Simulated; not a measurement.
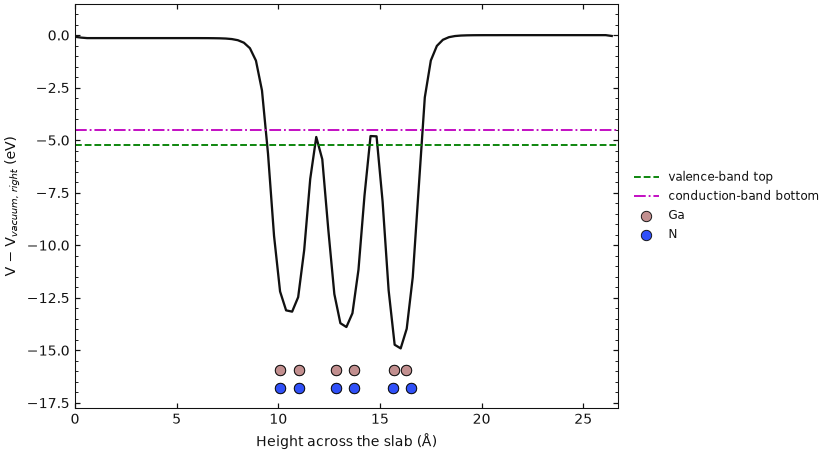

What does the plot show?

Plane-averaged electrostatic potential energy of an electron across the slab; circles at the bottom mark the heights of the atoms. System: a (100) slab cut from GaN (P6_3mc), ended by GaN planes, 24 atoms in the cell, the slab at its places in the relaxed adsorbed structure. Method: DFT PBE+D3(BJ), scalar-relativistic, plane waves, PAW, no spin polarisation, 3×3×1 k mesh, Gaussian smearing of 0.05 eV.

From the vacuum level at the right face the ionisation potential is 5.21 eV and the electron affinity 4.52 eV; at the left face they are 5.07 and 4.38 eV. The slab's gap, their difference before rounding, is 0.69 eV. The vacuum levels differ by 0.14 eV, so the slab carries a dipole along its normal. The outermost atoms are 6.4 Å apart, which leaves 20.3 Å of vacuum in a cell 26.7 Å high.

The atoms aren't at rest in this cell (largest force 2.5 eV/Å), so the relaxed material can differ.

Run time: the PBE+D3(BJ) single point behind this (24 atoms in its input) took 19 s of wall time on 4 threads of Intel Xeon Platinum 8488C (Sapphire Rapids), with a peak memory of 2.4 GiB. The host was shared with other jobs. The program was a development build.
